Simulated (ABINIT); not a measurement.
# BN (P6_3/mmc): G0W0 in ABINIT against the k mesh

Wanted: the cheapest k mesh that holds the gap of BN (P6_3/mmc).

Program: ABINIT 10.8.3. Level of theory: PBE and many-body steps on it, plane waves. Results are calculated unless marked as measured.

The database entry behind the starting cell differs from later determinations by our own check (about 0.3 % short, minor phase), so it need not match the best structure at ambient conditions.

**1. Starting point**

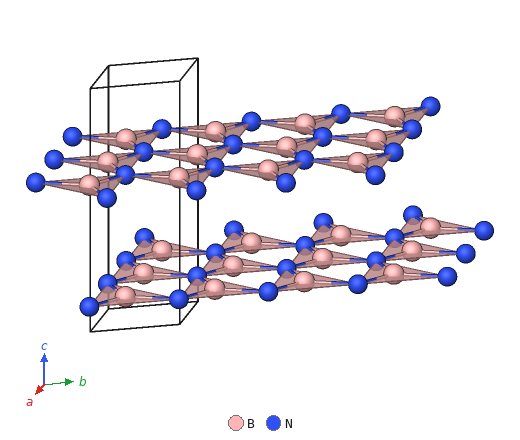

The starting structure, seen slightly off an axis (boron pink, nitrogen blue). 3×4×1 cells are drawn. Some periodic images of atoms are drawn too.

The cell and positions come from the Crystallography Open Database and are kept as given unless a step says otherwise.

**2. Empty states on the mesh, 3×3×2 mesh, 74 bands**

This step: ABINIT 10.8.3; DFT, PBE, plane waves, norm-conserving pseudopotentials.

The sums over transitions need many empty states on a uniform mesh; this step solves for them.

run.abi reads:

```
acell 3*1.0 Angstrom
rprim 
  2.498240000029 -0.000000000007 0.000000000000
  -1.249120000009 2.163539304779 0.000000000000
  0.000000000000 0.000000000000 6.635700000000
ntypat 2
znucl 5 7
natom 4
typat 1 1 2 2
xred 
  0.333333333333 0.666666666667 0.250000000000
  0.666666666667 0.333333333333 0.750000000000
  0.333333333333 0.666666666667 0.750000000000
  0.666666666667 0.333333333333 0.250000000000
pp_dirpath "pseudos"
pseudos "B.upf, N.upf"
ecut 36
ngkpt 3 3 2
nshiftk 1
shiftk 0 0 0
kptopt 1
chksymbreak 0
irdden 1
istwfk *1
nband 74
prtvol 0
optdriver 6
gwr_task "HDIAGO"
paral_kgb 0
occopt 1
indata_prefix "in"
outdata_prefix "out"
tmpdata_prefix "tmp"
```

Started as:

```bash
> OMP_NUM_THREADS=1 mpirun -n 4 abinit run.abi > log
```

Numbers of over 12 decimals in the logs are rounded to 6 here.

Output:

```text
.Version 10.8.3 of ABINIT. v10.8.2 released Aug 2026.

 Symmetries : space group P6_3/m m c (#194); Bravais hP (primitive hexag.)
[... echo of the input left out ...]
== DATASET  1 ==================================================================
-   mpi_nproc: 4, omp_nthreads: 1 (-1 if OMP is not activated)

--- !DatasetInfo
iteration_state: {dtset: 1, }
dimensions: {natom: 4, nkpt: 6, mband: 74, nsppol: 1, nspinor: 1, nspden: 1, mpw: 2505, }
cutoff_energies: {ecut:  36.0, pawecutdg:  -1.0, }
[...]
Direct band gap semiconductor
 Fundamental gap:     4.686 (eV)
   VBM:     2.846 (eV) at k: [ 3.3333E-01,  3.3333E-01,  5.0000E-01]
   CBM:     7.533 (eV) at k: [ 3.3333E-01,  3.3333E-01,  5.0000E-01]
 Direct gap:         4.686 (eV) at k: [ 3.3333E-01,  3.3333E-01,  5.0000E-01]

== END DATASET(S) ==============================================================
================================================================================

 -outvars: echo values of variables after computation  --------
           etotal      0.0000000000E+00
            nband          74
             nkpt           6
          spgroup         194
 [... the other variables as echoed above ...]

 Calculation completed.
```

It took 21 s on 4 MPI ranks of Arm Neoverse V2, shared host; peak memory 1.6 GiB.

This step gave:

```
gap                                                           : 4.686 eV
k of the valence top                                          : 0.3333, 0.3333, 0.5
k of the conduction bottom                                    : 0.3333, 0.3333, 0.5
least direct gap                                              : 4.686 eV
k points computed                                             : 6
lowest point of the top converged band, above the valence top : 70.0768 eV
```

On this mesh the gap is 4.686 eV.

The density comes from a self-consistent run that is not shown.

**3. Empty states on the mesh, 3×3×1 mesh, 26 bands**

Changes to run.abi since step 2:

```diff
@@ -17,3 +17,3 @@
 ecut 36
-ngkpt 3 3 2
+ngkpt 3 3 1
 nshiftk 1
@@ -22,10 +22,10 @@
 chksymbreak 0
+iscf -2
 irdden 1
 istwfk *1
-nband 74
+nband 26
+nbdbuf 4
+tolwfr 1e-09
+nstep 60
 prtvol 0
-optdriver 6
-gwr_task "HDIAGO"
-paral_kgb 0
-occopt 1
 indata_prefix "in"
```

Output:

```text
.Version 10.8.3 of ABINIT. v10.8.2 released Aug 2026.

 Symmetries : space group P6_3/m m c (#194); Bravais hP (primitive hexag.)
[... echo of the input left out ...]
== DATASET  1 ==================================================================
-   mpi_nproc: 4, omp_nthreads: 1 (-1 if OMP is not activated)
-    --> not optimal distribution: autoparal keyword recommended in input file <--

--- !DatasetInfo
iteration_state: {dtset: 1, }
dimensions: {natom: 4, nkpt: 3, mband: 26, nsppol: 1, nspinor: 1, nspden: 1, mpw: 2505, }
cutoff_energies: {ecut:  36.0, pawecutdg:  -1.0, }
[...]
0.29934    0.48429    0.53462    0.53462    0.53915    0.53915    0.55934    0.58554
   0.65534    0.71796    0.92530    1.03603    1.06734    1.15432    1.15432    1.17149
   1.25715    1.25717
 prteigrs : prtvol=0 or 1, do not print more k-points.

== END DATASET(S) ==============================================================
================================================================================

 -outvars: echo values of variables after computation  --------
            nband          26
             nkpt           3
          spgroup         194
 [... the other variables as echoed above ...]

 Calculation completed.
```

Elapsed: 2.5 s, on 4 MPI ranks; peak memory 0.07 GiB; 9.8 s of CPU time.

Numbers from this step:

- gap: 4.980 eV
- k of the valence top: 0.3333, 0.3333, 0
- k of the conduction bottom: 0.3333, 0.3333, 0
- least direct gap: 4.980 eV
- k points computed: 3
- lowest point of the top converged band, above the valence top: 21.57 eV

On this mesh the gap is 4.980 eV.

**4. Empty states on the mesh, 6×6×2 mesh, 26 bands**

Changes to run.abi since step 3:

```diff
@@ -17,3 +17,3 @@
 ecut 36
-ngkpt 3 3 1
+ngkpt 6 6 2
 nshiftk 1
```

Output:

```text
.Version 10.8.3 of ABINIT. v10.8.2 released Aug 2026.

 Symmetries : space group P6_3/m m c (#194); Bravais hP (primitive hexag.)
[... echo of the input left out ...]
== DATASET  1 ==================================================================
-   mpi_nproc: 4, omp_nthreads: 1 (-1 if OMP is not activated)

--- !DatasetInfo
iteration_state: {dtset: 1, }
dimensions: {natom: 4, nkpt: 14, mband: 26, nsppol: 1, nspinor: 1, nspden: 1, mpw: 2522, }
cutoff_energies: {ecut:  36.0, pawecutdg:  -1.0, }
[...]
0.29934    0.48429    0.53462    0.53462    0.53915    0.53915    0.55934    0.58554
   0.65534    0.71796    0.92530    1.03603    1.06734    1.15432    1.15432    1.17149
   1.25715    1.25717
 prteigrs : prtvol=0 or 1, do not print more k-points.

== END DATASET(S) ==============================================================
================================================================================

 -outvars: echo values of variables after computation  --------
            nband          26
             nkpt          14
          spgroup         194
 [... the other variables as echoed above ...]

 Calculation completed.
```

Elapsed: 5 s, on 4 MPI ranks; peak memory 0.26 GiB; 19 s of CPU time.

This step gave:

```yaml
gap: 4.321 eV
k_of_the_valence_top: 0.3333, 0.3333, 0.5
k_of_the_conduction_bottom: 0.5, 0, 0
least_direct_gap: 4.687 eV
k_points_computed: 14
lowest_point_of_the_top_converged_band_above_the_valence_top: 21.49 eV
```

On this mesh the gap is 4.321 eV.

**5. Screening, 3×3×1 mesh, 22 bands, screening to 106.1 eV**

The RPA dielectric matrix is built and inverted for each q.

This step: RPA screening on PBE, plane waves, norm-conserving pseudopotentials.

Changes to run.abi since step 4:

```diff
@@ -17,3 +17,3 @@
 ecut 36
-ngkpt 6 6 2
+ngkpt 3 3 1
 nshiftk 1
@@ -22,10 +22,11 @@
 chksymbreak 0
-iscf -2
-irdden 1
 istwfk *1
-nband 26
-nbdbuf 4
-tolwfr 1e-09
-nstep 60
-prtvol 0
+occopt 1
+irdwfk 1
+optdriver 3
+nband 22
+ecuteps 3.9
+inclvkb 2
+awtr 1
+symchi 1
 indata_prefix "in"
```

Output:

```text
.Version 10.8.3 of ABINIT. v10.8.2 released Aug 2026.

 Symmetries : space group P6_3/m m c (#194); Bravais hP (primitive hexag.)
[... echo of the input left out ...]
== DATASET  1 ==================================================================
-   mpi_nproc: 4, omp_nthreads: 1 (-1 if OMP is not activated)

--- !DatasetInfo
iteration_state: {dtset: 1, }
dimensions: {natom: 4, nkpt: 3, mband: 22, nsppol: 1, nspinor: 1, nspden: 1, mpw: 2505, }
cutoff_energies: {ecut:  36.0, pawecutdg:  -1.0, }
electrons: {nelect:   1.60000000E+01, charge:   0.00000000E+00, occopt:   1.00000000E+00, tsmear:   1.00000000E-02, }

 SCREENING: Calculation of the susceptibility and dielectric matrices

 Based on a program developped by R.W. Godby, V. Olevano, G. Onida, and L. Reining.
 Incorporated in ABINIT by V. Olevano, G.-M. Rignanese, and M. Torrent.
.Using double precision arithmetic ; gwpc =  8

[... cell and pseudopotentials left out ...]
--------------------------------------------------------------------------------

 ==== K-mesh for the wavefunctions ====
 Number of points in the irreducible wedge :     3
[... list of points left out ...]
 Together with 24 symmetry operations and time-reversal symmetry
 yields     9 points in the full Brillouin Zone.

 ==== Q-mesh for the screening function ====
 Number of points in the irreducible wedge :     3
[... list of points left out ...]
 Together with 24 symmetry operations and time-reversal symmetry
 yields     9 points in the full Brillouin Zone.

 setmesh: FFT mesh size selected  =    18x   18x   48
          total number of points  =        15552

 vcoul_init : cutoff-mode = AUXILIARY_FUNCTION
 q-points for optical limit:   1
     1)      0.000010    0.000020    0.000030

- screening: taking advantage of time-reversal symmetry
- Maximum band index for partially occupied states nbvw = 8
- Remaining bands to be divided among processors   nbcw = 14
- Number of bands treated by each node ~3

 Number of electrons calculated from density =   16.0000; Expected =   16.0000
 average of density, n =  0.066106
 r_s =    1.5342
 omega_plasma =   24.8013 [eV]

 calculating chi0 at frequencies [eV] :
  1    0.000000E+00    0.000000E+00
  2    0.000000E+00    2.480130E+01

--------------------------------------------------------------------------------
  q-point number  1        q = ( 0.000000, 0.000000, 0.000000) [r.l.u.]
--------------------------------------------------------------------------------
[... chi0 elements left out ...]
 For q-point:  0.000010 0.000020 0.000030
  dielectric constant =   4.5609
  dielectric constant without local fields =   4.8254

  Average fulfillment of the sum rule on Im[epsilon] for q-point    1 :     36.84  [%]
[... wings left out ...]
  q-point number  2        q = ( 0.333333, 0.000000, 0.000000) [r.l.u.]
--------------------------------------------------------------------------------
[... chi0 elements left out ...]
  Average fulfillment of the sum rule on Im[epsilon] for q-point    2 :     44.04  [%]

 [... 1 further q-points ...]
```

The job ended after 2 s (4 MPI ranks; peak memory 0.08 GiB; 7.6 s of CPU time).

This step gave:

```
ε∞ with local fields, on this mesh, along the program's q direction : 4.561
the same without local fields                                       : 4.825
plasma frequency                                                    : 24.80 eV
plane waves in the screening matrix                                 : 83
```

Local fields lower ε∞ by 5 %. On a Γ-centred mesh this coarse the value itself is usually too large, while a short band sum pulls it down.

**6. 3×3×1**

This step: G0W0 on PBE, plane waves, norm-conserving pseudopotentials.

Changes to run.abi since step 5:

```diff
@@ -25,8 +25,17 @@
 irdwfk 1
-optdriver 3
+optdriver 4
 nband 22
+gwcalctyp 0
+ecutsigx 36
+symsigma 1
+nkptgw 2
+kptgw 
+  0.3333333333 0.3333333333 0.0000000000
+  0.0000000000 0.0000000000 0.0000000000
+bdgw 
+  7 10
+  7 10
 ecuteps 3.9
-inclvkb 2
-awtr 1
-symchi 1
+irdscr 1
+ppmodel 1
 indata_prefix "in"
```

Output:

```text
.Version 10.8.3 of ABINIT. v10.8.2 released Aug 2026.

 Symmetries : space group P6_3/m m c (#194); Bravais hP (primitive hexag.)
[... echo of the input left out ...]
== DATASET  1 ==================================================================
-   mpi_nproc: 4, omp_nthreads: 1 (-1 if OMP is not activated)

--- !DatasetInfo
iteration_state: {dtset: 1, }
dimensions: {natom: 4, nkpt: 3, mband: 22, nsppol: 1, nspinor: 1, nspden: 1, mpw: 2505, }
cutoff_energies: {ecut:  36.0, pawecutdg:  -1.0, }
electrons: {nelect:   1.60000000E+01, charge:   0.00000000E+00, occopt:   1.00000000E+00, tsmear:   1.00000000E-02, }

 SIGMA: Calculation of the GW corrections

 Based on a program developped by R.W. Godby, V. Olevano, G. Onida, and L. Reining.
 Incorporated in ABINIT by V. Olevano, G.-M. Rignanese, and M. Torrent.
.Using double precision arithmetic ; gwpc =  8

[... cell and pseudopotentials left out ...]
--------------------------------------------------------------------------------

 ==== K-mesh for the wavefunctions ====
 Number of points in the irreducible wedge :     3
[... list of points left out ...]
 Together with 24 symmetry operations and time-reversal symmetry
 yields     9 points in the full Brillouin Zone.

 ==== Q-mesh for screening function ====
 Number of points in the irreducible wedge :     3
[... list of points left out ...]
 Together with 24 symmetry operations and time-reversal symmetry
 yields     9 points in the full Brillouin Zone.

 vcoul_init : cutoff-mode = AUXILIARY_FUNCTION
 q-points for optical limit:   1
     1)      0.000010    0.000020    0.000030
 setmesh: FFT mesh size selected  =    24x   24x   72
          total number of points  =        41472

 Number of electrons calculated from density =   16.0000; Expected =   16.0000
 average of density, n =  0.066106
 r_s =    1.5342
 omega_plasma =   24.8013 [eV]

 === KS Band Gaps ===
  >>>> For spin  1
   Minimum direct gap =   4.9799 [eV], located at k-point      :   0.3333  0.3333  0.0000
   Fundamental gap    =   4.9799 [eV], Top of valence bands at :   0.3333  0.3333  0.0000
                                       Bottom of conduction at :   0.3333  0.3333  0.0000
 SIGMA fundamental parameters:
 PLASMON POLE MODEL  1
 number of plane-waves for SigmaX                 2481
 number of plane-waves for SigmaC and W             83
 number of plane-waves for wavefunctions          2481
 number of bands                                    22
 number of independent spin polarizations            1
 number of spinorial components                      1
 number of k-points in IBZ                           3
 number of q-points in IBZ                           3
 number of symmetry operations                      24
 number of k-points in BZ                            9
 number of q-points in BZ                            9
 number of frequencies for dSigma/dE                 9
 frequency step for dSigma/dE [eV]                0.25
 number of omega for Sigma on real axis              0
 max omega for Sigma on real axis  [eV]           0.00
 zcut for avoiding poles [eV]                     0.10

 EPSILON^-1 parameters (SCR file):
 dimension of the eps^-1 matrix on file             83
 dimension of the eps^-1 matrix used                83
 number of plane-waves for wavefunctions          2481
 number of bands                                    22
 number of q-points in IBZ                           3
 number of frequencies                               2
 number of real frequencies                          1
 number of imag frequencies                          1

 matrix elements of self-energy operator (all in [eV])

 Perturbative Calculation

--- !SelfEnergy_ee
iteration_state: {dtset: 1, }
kpoint     : [   0.333,    0.333,    0.000, ]
spin       : 1
KS_gap     :    4.980
QP_gap     :    6.567
Delta_QP_KS:    1.587
data: !SigmaeeData |
     Band     E0 <VxcDFT>   SigX SigC(E0)      Z dSigC/dE  Sig(E)    E-E0       E
        7   2.767 -16.401 -20.106   3.799   0.805  -0.242 -16.325   0.077   2.843
        8   2.767 -16.401 -20.106   3.799   0.805  -0.242 -16.325   0.077   2.843
        9   7.747 -11.383  -5.676  -3.696   0.827  -0.209  -9.720   1.664   9.410
       10   7.747 -11.383  -5.676  -3.696   0.827  -0.209  -9.720   1.664   9.410

--- !SelfEnergy_ee
iteration_state: {dtset: 1, }
kpoint     : [   0.000,    0.000,    0.000, ]
spin       : 1
KS_gap     :    6.597
QP_gap     :    7.355
Delta_QP_KS:    0.758
data: !SigmaeeData |
     Band     E0 <VxcDFT>   SigX SigC(E0)      Z dSigC/dE  Sig(E)    E-E0       E
        7   1.549 -18.478 -23.144   4.587   0.810  -0.235 -18.542  -0.064   1.485
        8   1.549 -18.478 -23.144   4.587   0.810  -0.235 -18.542  -0.064   1.485
        9   8.146  -8.572  -4.138  -3.615   0.848  -0.179  -7.878   0.694   8.840
       10  13.178 -13.687  -7.172  -3.952   0.806  -0.241 -11.622   2.065  15.243

== END DATASET(S) ==============================================================
================================================================================

 -outvars: echo values of variables after computation  --------
           etotal      0.0000000000E+00
            nband          22
             nkpt           3
          spgroup         194
 [... the other variables as echoed above ...]

 Calculation completed.
```

Elapsed: 2 s, on 4 MPI ranks; peak memory 0.09 GiB; 7.7 s of CPU time.

This step gave:

| Item | Value |
| --- | --- |
| G0W0 gap on the points computed | 5.997 eV |
| starting gap on the mesh | 4.980 eV |
| k of the valence top | 0.3333, 0.3333, 0 |
| k of the conduction bottom | 0, 0, 0 |
| Z at the valence top | 0.805 |
| Z at the conduction bottom | 0.848 |
| least direct G0W0 gap on the computed points | 6.567 eV |

**7. Screening, 3×3×2 mesh, 22 bands, screening to 106.1 eV**

This step: RPA screening on PBE, plane waves, norm-conserving pseudopotentials.

Changes to run.abi since step 6:

```diff
@@ -17,3 +17,3 @@
 ecut 36
-ngkpt 3 3 1
+ngkpt 3 3 2
 nshiftk 1
@@ -25,17 +25,8 @@
 irdwfk 1
-optdriver 4
+optdriver 3
 nband 22
-gwcalctyp 0
-ecutsigx 36
-symsigma 1
-nkptgw 2
-kptgw 
-  0.3333333333 0.3333333333 0.0000000000
-  0.0000000000 0.0000000000 0.0000000000
-bdgw 
-  7 10
-  7 10
 ecuteps 3.9
-irdscr 1
-ppmodel 1
+inclvkb 2
+awtr 1
+symchi 1
 indata_prefix "in"
```

Output:

```text
.Version 10.8.3 of ABINIT. v10.8.2 released Aug 2026.

 Symmetries : space group P6_3/m m c (#194); Bravais hP (primitive hexag.)
[... echo of the input left out ...]
== DATASET  1 ==================================================================
-   mpi_nproc: 4, omp_nthreads: 1 (-1 if OMP is not activated)

--- !DatasetInfo
iteration_state: {dtset: 1, }
dimensions: {natom: 4, nkpt: 6, mband: 22, nsppol: 1, nspinor: 1, nspden: 1, mpw: 2505, }
cutoff_energies: {ecut:  36.0, pawecutdg:  -1.0, }
electrons: {nelect:   1.60000000E+01, charge:   0.00000000E+00, occopt:   1.00000000E+00, tsmear:   1.00000000E-02, }

 SCREENING: Calculation of the susceptibility and dielectric matrices

 Based on a program developped by R.W. Godby, V. Olevano, G. Onida, and L. Reining.
 Incorporated in ABINIT by V. Olevano, G.-M. Rignanese, and M. Torrent.
.Using double precision arithmetic ; gwpc =  8

[... cell and pseudopotentials left out ...]
--------------------------------------------------------------------------------

 ==== K-mesh for the wavefunctions ====
 Number of points in the irreducible wedge :     6
[... list of points left out ...]
 Together with 24 symmetry operations and time-reversal symmetry
 yields    18 points in the full Brillouin Zone.

 ==== Q-mesh for the screening function ====
 Number of points in the irreducible wedge :     6
[... list of points left out ...]
 Together with 24 symmetry operations and time-reversal symmetry
 yields    18 points in the full Brillouin Zone.

 setmesh: FFT mesh size selected  =    18x   18x   48
          total number of points  =        15552

 vcoul_init : cutoff-mode = AUXILIARY_FUNCTION
 q-points for optical limit:   1
     1)      0.000010    0.000020    0.000030

- screening: taking advantage of time-reversal symmetry
- Maximum band index for partially occupied states nbvw = 8
- Remaining bands to be divided among processors   nbcw = 14
- Number of bands treated by each node ~3

 Number of electrons calculated from density =   16.0000; Expected =   16.0000
 average of density, n =  0.066106
 r_s =    1.5342
 omega_plasma =   24.8013 [eV]

 calculating chi0 at frequencies [eV] :
  1    0.000000E+00    0.000000E+00
  2    0.000000E+00    2.480130E+01

--------------------------------------------------------------------------------
  q-point number  1        q = ( 0.000000, 0.000000, 0.000000) [r.l.u.]
--------------------------------------------------------------------------------
[... chi0 elements left out ...]
 For q-point:  0.000010 0.000020 0.000030
  dielectric constant =   4.7532
  dielectric constant without local fields =   5.0264

  Average fulfillment of the sum rule on Im[epsilon] for q-point    1 :     37.44  [%]
[... wings left out ...]
  q-point number  2        q = ( 0.333333, 0.000000, 0.000000) [r.l.u.]
--------------------------------------------------------------------------------
[... chi0 elements left out ...]
  Average fulfillment of the sum rule on Im[epsilon] for q-point    2 :     44.62  [%]

 [... 4 further q-points ...]
```

Wall time 2.3 s (4 MPI ranks); peak memory 0.09 GiB; 9 s of CPU time.

Numbers from this step:

| Item | Value |
| --- | --- |
| ε∞ with local fields, on this mesh, along the program's q direction | 4.753 |
| the same without local fields | 5.026 |
| plasma frequency | 24.80 eV |
| plane waves in the screening matrix | 83 |

(Continued in part 2 of 2.)

[Paths, hosts, dates, memory and timing lines, banners, echoed tables and standing remarks are left out of the program output.]

[Logs are printed without paths, hosts, clocks, repeated set-up lines and the standing remarks that a program may print on its own settings, such as how far it seeks lower states.]

[Runs of the session that timed out or met a known fault of the program may be left out.]

[Hosts, paths, dates, database ids (printed as entryN), source tags and the programs' standing remarks are cut or masked in the printed files.]

[G0W0 gaps are taken among the corrected bands and points alone; a level outside them can change the order at an edge.]

[Where the unnamed code stands beside ABINIT at settings called matched, ABINIT's density can come from a denser mesh and the files from another edition; pairs whose starting gaps differed by over 0.03 eV were left out, so agreement reads better than it is.]
